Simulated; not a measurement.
# Ge on the Mg site in MgF₂: how the atoms around it move

Ge on the Mg site in MgF₂, a crystal with space group P4₂/mnm: charge state −1, in a supercell of 72 atoms whose total spin moment was set to 1 μB. The atoms were relaxed with PBEsol.

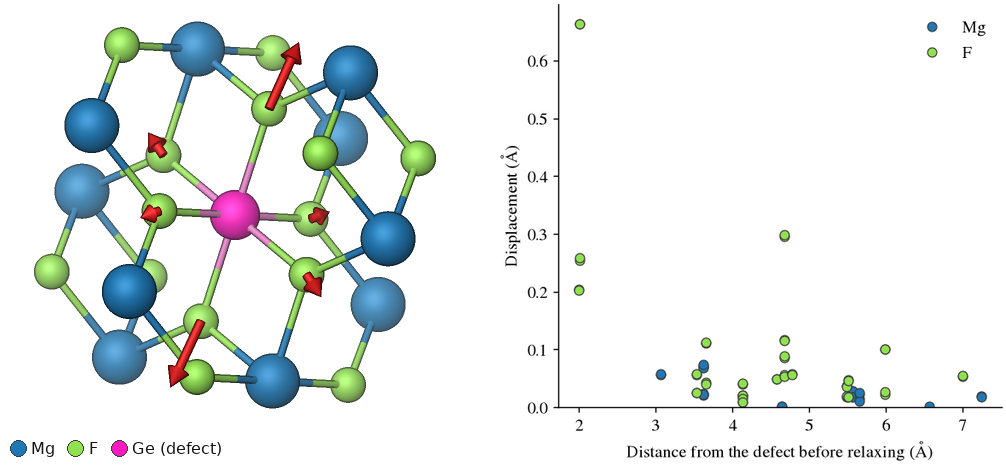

Left: the surroundings of the defect before relaxing, with arrows 2 times as long as the displacements. Right: how far each other atom moves.

The nearest neighbours of the Ge atom are six F. Their distance from it grows from 2.00 to 2.34 Å on average. They don't all do so alike: afterwards they lie between 2.17 and 2.61 Å away. The largest displacement of another atom is 0.66 Å; beyond 4.6 Å, half the shortest distance between a defect and its periodic image, no atom moves by more than 0.30 Å.

Run time: 5.8 min on 4 threads of Arm Neoverse V1, shared host (relaxation of atoms, PBEsol, spin-polarised, Mg23GeF48, 72 atoms, charge -1, k-mesh 1×1×1, cutoff 420 eV).
